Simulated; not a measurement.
## V_C (site 1) (+2) in a 108-atom cell of SiC (P6_3mc)

One charge state (+2) of a vacancy in SiC (P6_3mc), run in a cell of 108 host atoms with 1 C taken out.

Calculated with an electronic-structure code; plane-wave PAW DFT, r2SCAN; relaxation and single points of a defect supercell at fixed charge in a uniform background.

### Step 1. Starting point

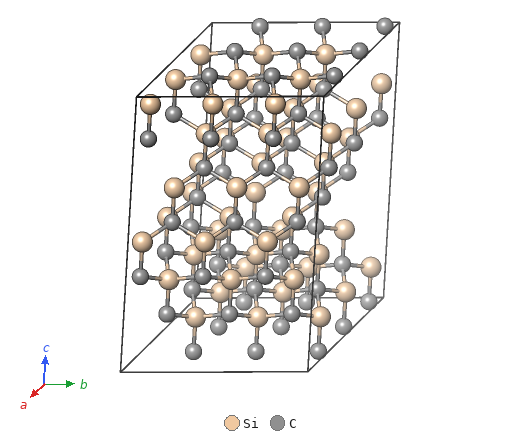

The starting structure, seen from a free direction (silicon light orange, carbon grey). Bonds to atoms that aren't drawn are left out. Some periodic images of atoms are drawn too.

The cell holds 107 atoms: 54 Si and 53 C. Its edges and angles: a = 9.097 Å, b = 9.097 Å, c = 14.881 Å, α = 90.0°, β = 90.0°, γ = 120.0°. It derives from SiC (space group P6_3mc). Nearest the centre at fractional (0.556, 0.444, 0.542): Si88 at 1.86 Å, Si53 at 1.86 Å, Si100 at 1.86 Å, Si51 at 1.86 Å, C47 at 3.03 Å, C94 at 3.03 Å, C11 at 3.03 Å, C106 at 3.03 Å. The cell carries charge +2.

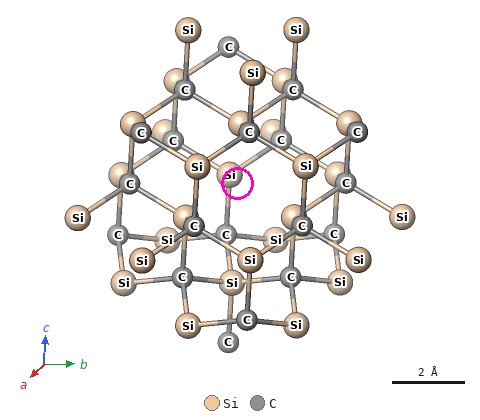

The atoms within 5 Å of the centre. A ring marks the centre wherever it is empty.

The host's dielectric constants go in as inputs: (7.09, 7.09, 7.35) for the electrons alone, (10.43, 10.43, 10.95) with the ions, computed on the host (DFPT, PBEsol, on the r2SCAN cell), and a cell off the functional's own equilibrium shifts the ionic part.

The relaxed host is scaled by −1.5 % along all axes; the dielectric constants are those of the unstrained host.

The cell's shortest repeat is 9.1 Å.

### Step 2. Geometry, r2SCAN

Random displacements of about 0.05 Å break the site symmetry at the start, so that the relaxation can reach a distorted minimum if there is one. Forces are taken at one point at (¼, ¼, ¼). The cell holds 2 electrons fewer than the neutral one, with a uniform background that keeps it neutral on the whole.

The input, qp2.relax/input.yaml:

```yaml
crystal:
  lattice:
    - [3.032485, 0.0, 0.0]
    - [-1.5162425, 2.62620905, 0.0]
    - [0.0, 0.0, 14.88124644]
  atoms:
    - { symbol: Si, position: [0.33333333, 0.66666667, 0.8329854] }
    - { symbol: Si, position: [0.66666667, 0.33333333, 0.3329854] }
    - { symbol: Si, position: [0.66666667, 0.33333333, 0.66650102] }
    - { symbol: Si, position: [0.33333333, 0.66666667, 0.16650102] }
    - { symbol: Si, position: [0.0, 0.0, 0.49972248] }
    - { symbol: Si, position: [0.0, 0.0, 0.99972248] }
    - { symbol: C, position: [0.0, 0.0, 0.87436694] }
    - { symbol: C, position: [0.0, 0.0, 0.37436694] }
    - { symbol: C, position: [0.33333333, 0.66666667, 0.70799668] }
    - { symbol: C, position: [0.66666667, 0.33333333, 0.20799668] }
    - { symbol: C, position: [0.66666667, 0.33333333, 0.54152848] }
    - { symbol: C, position: [0.33333333, 0.66666667, 0.04152848] }
  supercell: [3, 3, 1]
  defects: [{ vacancy: 58 }]
total_charge: 2
basis:
  ecutwfc: 500
  xc_grid: 2
hamiltonian:
  xc: r2scan
  pseudopotentials: { kind: paw, paw: { folder: soft_1 } }
kpoints:
  mp_grid: { grid: [1, 1, 1], shift: [0.25, 0.25, 0.25] }
scf:
  occupations: { method: fixed }
  max_iter: 80
output:
  forces: true
  charged_corrections:
    epsilon: [7.09, 7.09, 7.35]
    static_epsilon: [10.43, 10.43, 10.95]
relax:
  f_tol: 0.02
  max_steps: 80
  random_displacement: { amplitude: 0.05, seed: 2497 }
checkpoint:
  write: "../qp2.relax.run"
  compress: false
  write_wavefunctions: true
  write_every: 100000
```

Run with:

```sh
$ dft run input.yaml --threads 4 --pin off --max-ram 15073MiB --backend cpu --events-out ev --progress --plain --runs-dir out
```

Numbers of over 12 decimals in the logs are rounded to 6 here.

What it wrote:

```text
[... repeated set-up lines and file paths are left out, and long positions are rounded to six places ...]
Engine: dft, aarch64-unknown-linux-gnu
Pseudopotentials: kind: paw
Pseudopotential: Si, paw, valence charge 4, recommended cutoff 500 eV (meta_gga), soft_1/Si.paw
Pseudopotential: C, paw, valence charge 4, recommended cutoff 500 eV (meta_gga), soft_1/C.paw
Functional definition: r2SCAN
  parameter k0 = 0.174
  parameter k1 = 0.065
  parameter a1 = 4.9479
  exchange = r2scan_x(k0 = k0, k1 = k1, a1 = a1)
  correlation = r2scan_c
Crystal: 107 atoms, lattice volume = 1066.620 Å³
Basis set: ecut = 500 eV, 27187 PW (Γ), exchange–correlation on 144×144×240 points (8 copies of the dense FFT grid, shifted against one another)
Bands: 320, of which v1, the nominal top of the filled ones, is band 213 counted from 1 (212 counted from 0)
Symmetry: 1 space group operations
k-points: 1
Non-local potential: Si, projectors of the file, l = 0: 2, l = 1: 2, l = 2: 1
Non-local potential: C, projectors of the file, l = 0: 2, l = 1: 2, l = 2: 1
PAW form: soft (Blöchl's): semilocal exchange-correlation on the pseudo side does not see the compensation charge
PAW frozen core: Si, regenerated for the run's functional (the file was generated under x = pbe(κ = 0.804, μ = 0.219515), c = pbe(β = 0.066725))
PAW frozen core: C, regenerated for the run's functional (the file was generated under x = pbe(κ = 0.804, μ = 0.219515), c = pbe(β = 0.066725))
PAW one-centre angular grid: Si, 302 points (default); XC on 160 Gauss nodes
PAW one-centre angular grid: C, 302 points (default); XC on 219 of its mesh's 2255 points in the sphere
Initial density: superposition of atomic densities (chi_scale 0.1, normalization cell, long waves kept (reshape's long-wave potential 0.13 eV rms))
Initial wavefunctions: pseudopotential atomic-orbital guess
Functional: x = r2scan, c = r2scan; τ floored in thin density (d = 2e-4 eV/Å³)
SCF iter   1: F=—  HF=-47963.694314 eV  |F-HF|=—  |Δ(HF+E_count)|=         —  Δρ=1.43e-1  dr2=2.71e2  dr2_τ=3.04e1  ethr=3.10e-3  ⟨swp⟩=5.0  Hψ=1101  notcnv=0  defer=104
preconditioner: auto → Resta (q_TF=auto, 2.341 Å⁻¹)  ε∞=3.8  [insulator: Δε(μ)=3.468 eV  Ē_g=14.008 eV  n_scr=244 (ndim 8)  ℏωp=23.5 eV  f_vac=0.000  ε∞_Penn≈3.8]
SCF iter   2: F=—  HF=-47894.644892 eV  |F-HF|=—  |Δ(HF+E_count)|=    6.90e1  Δρ=5.17e-2  dr2=2.72e1  dr2_τ=3.10e0  ethr=3.10e-3  ⟨swp⟩=4.0  Hψ=677  notcnv=0  defer=104
SCF iter   3: F=—  HF=-47895.849422 eV  |F-HF|=—  |Δ(HF+E_count)|=    1.20e0  Δρ=1.91e-2  dr2=2.55e0  dr2_τ=8.82e-2  ethr=3.10e-3  ⟨swp⟩=3.0  Hψ=430  notcnv=0  defer=104
SCF iter   4: F=—  HF=-47896.391333 eV  |F-HF|=—  |Δ(HF+E_count)|=   5.42e-1  Δρ=1.94e-3  dr2=5.93e-2  dr2_τ=3.24e-3  ethr=5.99e-4  ⟨swp⟩=3.0  Hψ=436  notcnv=0  defer=105
SCF iter   5: F=—  HF=-47896.387686 eV  |F-HF|=—  |Δ(HF+E_count)|=   3.65e-3  Δρ=5.54e-4  dr2=6.08e-3  dr2_τ=1.83e-4  ethr=1.39e-5  ⟨swp⟩=3.0  Hψ=385  notcnv=0  defer=105
SCF iter   6: F=—  HF=-47896.387732 eV  |F-HF|=—  |Δ(HF+E_count)|=   4.65e-5  Δρ=1.57e-4  dr2=2.73e-4  dr2_τ=2.00e-5  ethr=1.43e-6  ⟨swp⟩=3.0  Hψ=490  notcnv=0  defer=105
SCF iter   7: F=—  HF=-47896.387805 eV  |F-HF|=—  |Δ(HF+E_count)|=   7.29e-5  Δρ=4.90e-5  dr2=4.07e-5  dr2_τ=2.38e-6  ethr=6.40e-8  ⟨swp⟩=2.0  Hψ=423  notcnv=0  defer=105
SCF iter   8: F=-47896.387805 eV  HF=-47896.387805 eV  |F-HF|=2.75e-7  |Δ(HF+E_count)|=   1.23e-7  Δρ=1.01e-5  dr2=1.22e-6  dr2_τ=1.17e-7  ethr=2.35e-9  ⟨swp⟩=4.0  Hψ=954  notcnv=0
SCF 1 converged in 8 iterations: F = -47896.387805 eV  dr2 = 1.22e-6
  greatest PAW one-centre occupation: 0.676 electrons in one spin orbital (limit 2), on the C atom at site 44 (counted from 0), in its partial waves of l = 0
relax step   1: F+E_penalty+E_count = -47896.38780475 eV  Δ(F+E_penalty+E_count) = +0.000e0 eV  max|allowed force component| = 3.003e0 eV/Å  Δτ_max = 0.0000 Å  (8 SCF iters, dr2 threshold 1.00e-5 eV, accepted)
[... the SCF cycles and remarks between the steps are left out from here to the last step ...]
relax step   2: F+E_penalty+E_count = -47899.66415222 eV  Δ(F+E_penalty+E_count) = -3.276e0 eV  max|allowed force component| = 1.428e0 eV/Å  Δτ_max = 0.1190 Å  (6 SCF iters, dr2 threshold 1.00e-4 eV, accepted)
relax step   3: F+E_penalty+E_count = -47900.72845468 eV  Δ(F+E_penalty+E_count) = -1.064e0 eV  max|allowed force component| = 1.165e-1 eV/Å  Δτ_max = 0.0537 Å  (5 SCF iters, dr2 threshold 1.00e-4 eV, accepted)
relax step   4: F+E_penalty+E_count = -47900.73030465 eV  Δ(F+E_penalty+E_count) = -1.850e-3 eV  max|allowed force component| = 8.770e-2 eV/Å  Δτ_max = 0.0140 Å  (5 SCF iters, dr2 threshold 8.48e-7 eV, accepted)
relax step   5: F+E_penalty+E_count = -47900.73043233 eV  Δ(F+E_penalty+E_count) = -1.277e-4 eV  max|allowed force component| = 1.271e-1 eV/Å  Δτ_max = 0.0093 Å  (5 SCF iters, dr2 threshold 4.81e-7 eV, accepted)
relax step   6: F+E_penalty+E_count = -47900.73324180 eV  Δ(F+E_penalty+E_count) = -2.809e-3 eV  max|allowed force component| = 1.237e-2 eV/Å  Δτ_max = 0.0064 Å  (4 SCF iters, dr2 threshold 9.15e-6 eV, accepted)
iter 1 solved again at ethr=2.82e-10 eV; its pass at ethr=3.10e-3 eV (dr2=1.20e-6 eV) is discarded
SCF iter   1: F=—  HF=-47900.733241 eV  |F-HF|=—  |Δ(HF+E_count)|=         —  Δρ=1.36e-5  dr2=1.20e-6  dr2_τ=6.16e-8  ethr=2.82e-10  ⟨swp⟩=1.0  Hψ=722  notcnv=0  defer=105
SCF iter   2: F=—  HF=-47900.733242 eV  |F-HF|=—  |Δ(HF+E_count)|=   4.78e-7  Δρ=8.22e-6  dr2=4.17e-7  dr2_τ=1.13e-8  ethr=2.82e-10  ⟨swp⟩=2.0  Hψ=413  notcnv=0  defer=105
SCF iter   3: F=-47900.733242 eV  HF=-47900.733242 eV  |F-HF|=2.76e-10  |Δ(HF+E_count)|=   3.43e-7  Δρ=1.23e-6  dr2=1.87e-8  dr2_τ=2.81e-9  ethr=2.35e-11  ⟨swp⟩=3.0  Hψ=918  notcnv=0
SCF 7 converged in 3 iterations: F = -47900.733242 eV  dr2 = 1.87e-8
relax step   7: F+E_penalty+E_count = -47900.73324204 eV  Δ(F+E_penalty+E_count) = -2.396e-7 eV  max|allowed force component| = 1.230e-2 eV/Å  Δτ_max = 0.0000 Å  (3 SCF iters, accepted)
NSCF: frozen V_eff on 1 k-points
the band table was solved once a step of the walk had ended and its energy, with any forces and stress, was formed, with the checks that follow a solve (1748 applications of the Hamiltonian). They found nothing against the state; [...]
iter 1 solved again at ethr=4.40e-12 eV; its pass at ethr=3.10e-3 eV (dr2=1.87e-8 eV) is discarded
SCF iter   1: F=—  HF=-47900.733242 eV  |F-HF|=—  |Δ(HF+E_count)|=         —  Δρ=1.23e-6  dr2=1.87e-8  dr2_τ=2.81e-9  ethr=4.40e-12  ⟨swp⟩=1.0  Hψ=888  notcnv=0
SCF iter   2: F=-47900.733242 eV  HF=-47900.733242 eV  |F-HF|=3.37e-9  |Δ(HF+E_count)|=   3.97e-9  Δρ=7.05e-7  dr2=4.10e-9  dr2_τ=1.66e-10  ethr=4.40e-12  ⟨swp⟩=3.0  Hψ=734  notcnv=0
SCF 8 converged in 2 iterations: F = -47900.733242 eV  dr2 = 4.10e-9
NSCF: frozen V_eff on 1 k-points
the band table was solved once a step of the walk had ended and its energy, with any forces and stress, was formed, with the checks that follow a solve (1053 applications of the Hamiltonian). They found nothing against the state; [...]
SCF converged after 2 iterations
Free energy (F): -47900.733242 eV
Harris-Foulkes:  -47900.733242 eV  (|F-HF|=3.37e-9)
Internal energy: -47900.733242 eV  (E = F + TS)
E sigma→0 (E₀):  -47900.733242 eV
Fermi energy:    9.635511 eV
--- Per-component energies (eV) ---
  E_band       = 1510.206076
  E_kinetic    = 7210.897203
  E_local      = -5115.816598  (includes V_loc(G=0)·N_el)
  E_nonlocal   = 2377.257178
  E_hartree    = 1787.520139
  E_xc         = -5451.108367
  E_vxc        = -6324.494203  (∫ρ·V_xc dr)
  E_paw        = -33381.177135  (= ΣΔE_a)
  E_vpaw       = -505.839679  (= ΣTr[D̂ρ^β])
  E_aug_tail   = 0.000760  (compensation charges beyond the density's cutoff)
  E_vtau       = 293.161028  (kinetic-family band-sum trace: ∫τ·v_τ [+ j·A + Jᵃ·Aᵃ] dr)
  E_ewald      = -15322.866019
  E_core_change = -5.440403  (= ΣΔE_core)
  E_smearing   = -0.000000  (= −TS)
  E_closure    = 0.000000  (closes the sum)
  E_deformation_potential = 37.610618  (in the stress; not in F)
  Σ components = -47900.733242   (vs F -47900.733242, Δ=0.00e0)
--- Forces (eV/Å), atoms counted from 1 ---
  atom   1  Si    -0.00267637    -0.00067731     0.00089430
  atom   2  Si    -0.00319574    -0.00277085    -0.00199751
  [... 8 atoms left out ...]
  atom  11  C     -0.00082413     0.00352313    -0.00278793
  [... 11 atoms left out ...]
  atom  23  C      0.01006686     0.00349526     0.00077099
  [... 23 atoms left out ...]
  atom  47  C      0.00140376    -0.00511472    -0.00272627
  [... 3 atoms left out ...]
  atom  51  Si     0.00345713     0.00120142    -0.00167905
  [... 1 atom left out ...]
  atom  53  Si    -0.00964810     0.00398306    -0.01271286
  [... 16 atoms left out ...]
  atom  70  C      0.00042755    -0.00452496     0.00071084
  [... 17 atoms left out ...]
  atom  88  Si    -0.00675485     0.01004838     0.00151198
  [... 5 atoms left out ...]
  atom  94  C      0.00368857     0.00046114    -0.00197798
  [... 5 atoms left out ...]
  atom 100  Si    -0.00117894    -0.00381197    -0.00958490
  [... 5 atoms left out ...]
  atom 106  C     -0.00211246     0.00254293    -0.00097290
  [... 1 atom left out ...]
  max |Σ_I F_I| component: 4.51e-2 eV/Å
--- Charged-cell corrections in eV (Makov–Payne, q = +2.000 e, ε = [10.430, 10.430, 10.950]) ---
  F (periodic)     = -47900.733242  (uncorrected; the corrections below are reported, never added to it)
  E_corr1          = +0.676234  (monopole, q²α_M/2ε̄L, of the cell on which ε is isotropic)
  F Makov-Payne    = -47900.057008  (F + E_corr1; no measured alignment; for a localised charge, not one spread in a band: unchecked)
  no potential alignment in this run, which stands beside a crystal: run the host's input off dft write-host-input, and read the two finished runs by dft place-levels (neither reads a slab, a wire or a sheet, whose cell leaves a vacuum)
--- Band table (eV) ---
  k-point 0: bands = ["-6.2953", "-5.9364", "-5.8243", "-5.7556", [... 312 left out ...] "18.9163", "18.9528", "18.9790", "19.0086"]
--- Relaxed structure (7 steps of the walk, 7 accepted, 0 SCFs on fresh bases) ---
  F+E_penalty+E_count = -47900.73324204 eV   max|allowed force component| = 1.230e-2 eV/Å
  atoms:
    - { symbol: Si, position: [0.110735, 0.221813, 0.833737] }
    - { symbol: Si, position: [0.221270, 0.110057, 0.332256] }
    [... 8 atoms left out ...]
    - { symbol: C, position: [0.223232, 0.112617, 0.542009] }
    [... 11 atoms left out ...]
    - { symbol: C, position: [0.224405, 0.446664, 0.542432] }
    [... 23 atoms left out ...]
    - { symbol: C, position: [0.553496, 0.112178, 0.542282] }
    [... 3 atoms left out ...]
    - { symbol: Si, position: [0.555499, 0.444376, 0.674601] }
    [... 1 atom left out ...]
    - { symbol: Si, position: [0.322434, 0.328733, 0.497292] }
    [... 16 atoms left out ...]
    - { symbol: C, position: [0.553497, 0.775841, 0.542406] }
    [... 17 atoms left out ...]
    - { symbol: Si, position: [0.670419, 0.329743, 0.497765] }
    [... 5 atoms left out ...]
    - { symbol: C, position: [0.888038, 0.446701, 0.542295] }
    [... 5 atoms left out ...]
    - { symbol: Si, position: [0.671331, 0.677793, 0.497218] }
    [... 5 atoms left out ...]
    - { symbol: C, position: [0.887452, 0.776895, 0.542000] }
    [... 1 atom left out ...]
```

Elapsed: 3 min, on 4 threads of Arm Neoverse V2, shared host; peak memory 2.9 GiB; 12 min of CPU time.

Step by step:

| step | energy less that of the first step (eV) | largest force component (eV/Å) |
| --- | --- | --- |
| 1 | 0.0000 | 3.0029 |
| 2 | -3.2763 | 1.4281 |
| 3 | -4.3406 | 0.1165 |
| 4 | -4.3425 | 0.0877 |
| 5 | -4.3426 | 0.1271 |
| 6 | -4.3454 | 0.0124 |
| 7 | -4.3454 | 0.0123 |

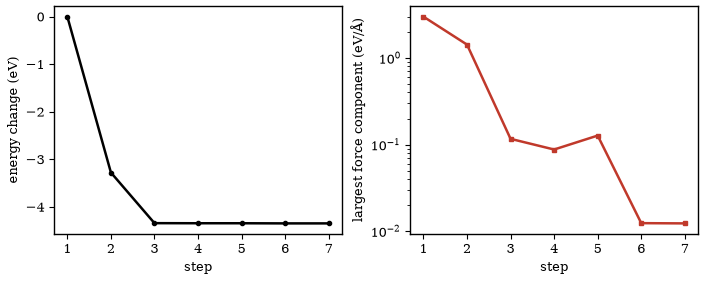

Energy and largest force along the relaxation.

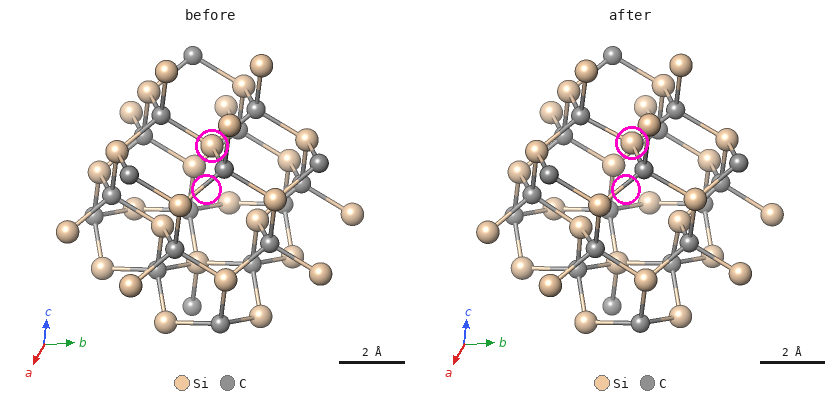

Before and after: the atoms that start within 5 Å of the centre. Si51, which moves most, is ringed if it is among them. A ring with no atom in it marks the empty centre.

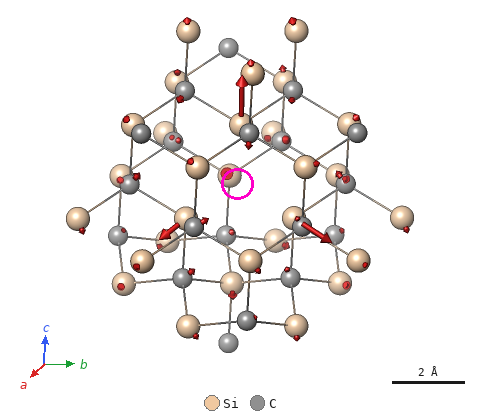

Displacements in the relaxation from the typed sites near the centre, exaggerated, the mean shift taken out; the longest in the cell stands for 0.12 Å. A ring marks the centre wherever it is empty.

The atoms that moved most (Å, from the sites as typed, ahead of the random displacement, the mean shift of all atoms taken out):

| atom | dx | dy | dz | length |
| --- | --- | --- | --- | --- |
| Si51 | 0.003 | -0.003 | 0.120 | 0.120 |
| Si100 | -0.005 | 0.085 | -0.038 | 0.093 |
| Si53 | -0.075 | -0.039 | -0.037 | 0.092 |
| Si88 | 0.054 | -0.031 | -0.030 | 0.069 |
| Si50 | -0.004 | 0.001 | -0.025 | 0.025 |
| C23 | 0.013 | 0.015 | 0.013 | 0.024 |
| C94 | -0.015 | 0.015 | 0.011 | 0.024 |
| Si49 | 0.008 | -0.005 | 0.022 | 0.024 |

The largest force component ends at 0.0123 eV/Å, within the tolerance of 0.02 eV/Å. The energy fell by 4.35 eV, counted from the randomly displaced start.

Neighbours of the ideal centre at the end:

| atom | distance (Å) |
| --- | --- |
| Si88 | 1.922 |
| Si53 | 1.951 |
| Si100 | 1.953 |
| Si51 | 1.980 |
| C47 | 3.013 |
| C94 | 3.015 |
| C92 | 3.020 |
| C45 | 3.020 |
| C91 | 3.021 |
| C57 | 3.021 |
| C11 | 3.021 |
| C106 | 3.022 |
| C23 | 3.023 |
| C70 | 3.024 |
| C56 | 3.031 |
| C103 | 3.032 |

[end of part 1 of 2]

[Logs are printed without paths, hosts, clocks, repeated set-up lines and the standing remarks that a program may print on its own settings, such as how far it seeks lower states.]

[Hosts, paths, dates, database ids (printed as entryN), source tags and the programs' standing remarks are cut or masked in the printed files.]

[A defect's name tells the site on which it was built; relaxed atoms can leave that site.]

[For some hosts the program warned that the k-mesh of the response run may be too coarse for force constants and the static dielectric constant; such warnings are not shown here.]
